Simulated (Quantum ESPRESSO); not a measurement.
# Structure of Ag₂HgI₄

Ag₂HgI₄ (space group I4̄2m, No. 121); a = 6.188 Å and c = 12.263 Å. Cell and atoms were relaxed with PBEsol with D3(BJ) dispersion in Quantum ESPRESSO.

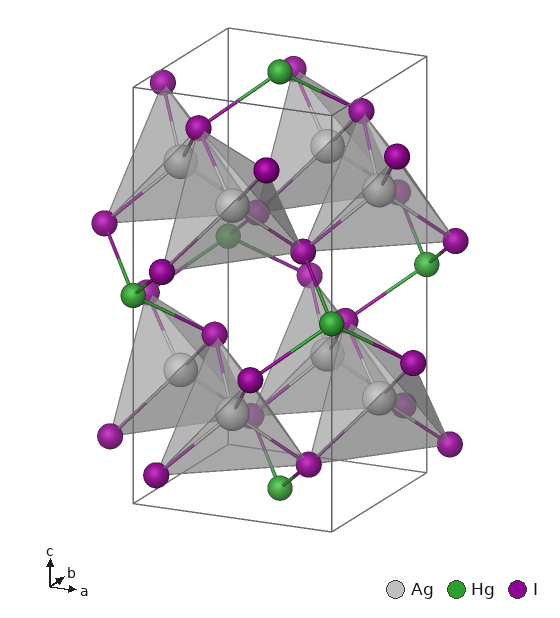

The Ag atoms sit inside the shaded polyhedra. The frame is the conventional cell. Atoms beyond the cell are drawn where they complete the neighbours of those inside.

Each Ag has four I neighbours, 2.76 Å away, at the corners of a tetrahedron. Each Hg has four I neighbours, 2.81 Å away, at the corners of a distorted tetrahedron. The AgI₄ tetrahedra share corners with one another. No two HgI₄ tetrahedra have an atom in common. Each I is bound to two Ag and one Hg. Taken together, the bonds run through the whole crystal in three dimensions.

The conventional cell holds 2 formula units in 469.6 Å³, which makes a density of 6.53 g/cm³. The run says nothing on whether this crystal structure is the stable one.

Cost of the run (Quantum ESPRESSO's pw.x, cell relaxation, PBEsol+D3(BJ), Ag2HgI4, 7 atoms, k-mesh 4×4×4, cutoff 612.3 eV): 16 min of wall time on 4 MPI ranks of Arm Neoverse V1, shared host.

[This study's Quantum ESPRESSO runs used version 7.5.]
